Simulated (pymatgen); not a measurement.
# FePt: neutron powder diffraction

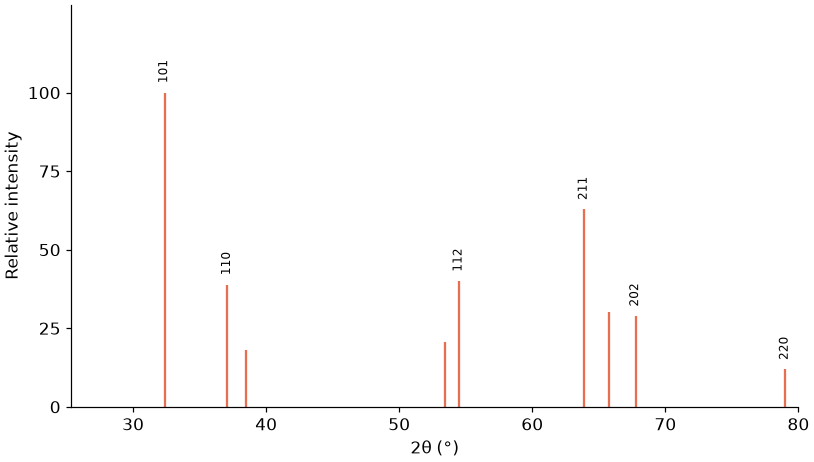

Tetraferroplatinum (FePt) in the tetragonal space group P4/mmm, with a = 2.724 Å and c = 3.720 Å. The neutron powder pattern was calculated from the crystal structure from 10° to 80° for neutrons of 1.225 Å (kinematic theory, the nuclei alone scatter, the atoms at rest). Lines under 0.5 % of the strongest are left out.

The highest line, (101), stands at 2θ = 32.37° (d = 2.197 Å). The next strongest, (211) at 63.90°, reaches 63 % of it.

| 2θ (°) | d (Å) | hkl | planes | relative intensity |
| --- | --- | --- | --- | --- |
| 32.37 | 2.197 | 101 | 8 | 100 |
| 37.09 | 1.926 | 110 | 4 | 39 |
| 38.45 | 1.860 | 002 | 2 | 18 |
| 53.46 | 1.362 | 200 | 4 | 21 |
| 54.49 | 1.338 | 112 | 8 | 40 |
| 63.90 | 1.157 | 211 | 16 | 63 |
| 65.74 | 1.129 | 103 | 8 | 30 |
| 67.76 | 1.099 | 202 | 8 | 29 |
| 79.00 | 0.963 | 220 | 4 | 12 |

Measured cost: 2.8 s on 1 thread of Arm Neoverse N1, shared host (pymatgen, neutron powder pattern, FePt).
